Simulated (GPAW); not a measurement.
# The Si K edge of OsSi beside the emission into the same level

OsSi (space group Pm3̄m, No. 221); a = 2.938 Å. The absorbing Si atom has eight Os at 2.54 Å and six Si at 2.94 Å as nearest neighbours. GPAW gave the spectrum, with LDA and dipole transitions into the empty bands. The core level stays filled, so the final states are those of the ground state. The lines are broadened by a Gaussian of 0.9 eV full width that widens to 3.5 eV at 25 eV.

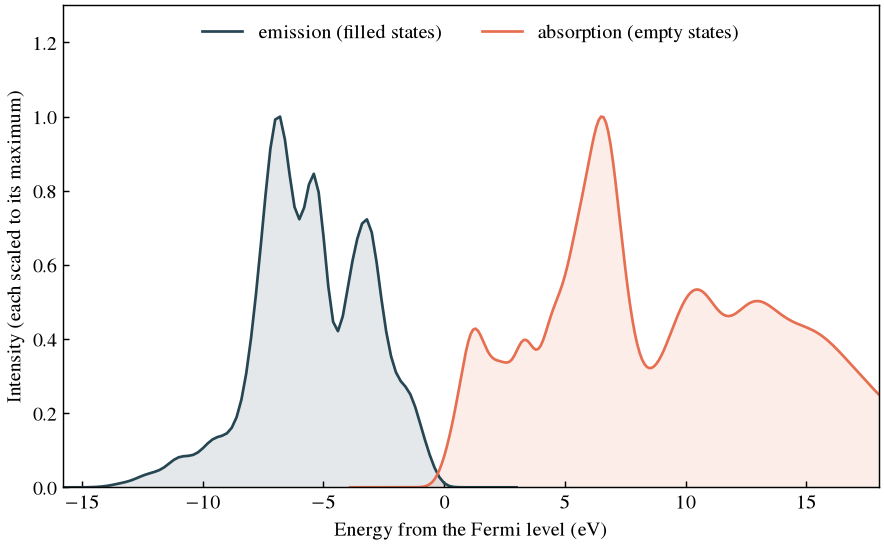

The emission is strongest 6.9 eV below the Fermi level, the absorption 6.5 eV above it. There is no gap on the mesh used, so the filled and empty parts meet. Both parts show the p character at the Si atom: emission that of the filled bands, absorption that of the empty ones. Such bands belong to the neighbours as well. The missing core hole would change the absorption, in the first few eV most of all. The run says nothing on whether this crystal structure is the stable one.

Values given without a source come from calculations.

What the underlying runs cost (GPAW, LDA, SiOs, 2 atoms, cutoff 430 eV), all on 4 MPI ranks of Arm Neoverse N1, shared host:

| run | k-mesh | spectrum's k-mesh | empty bands | wall time |
| --- | --- | --- | --- | --- |
| SCF | 8×8×8 | – | – | 6 s |
| core-level spectrum | 12×12×12 | 10×10×10 | 23 | 18 s |
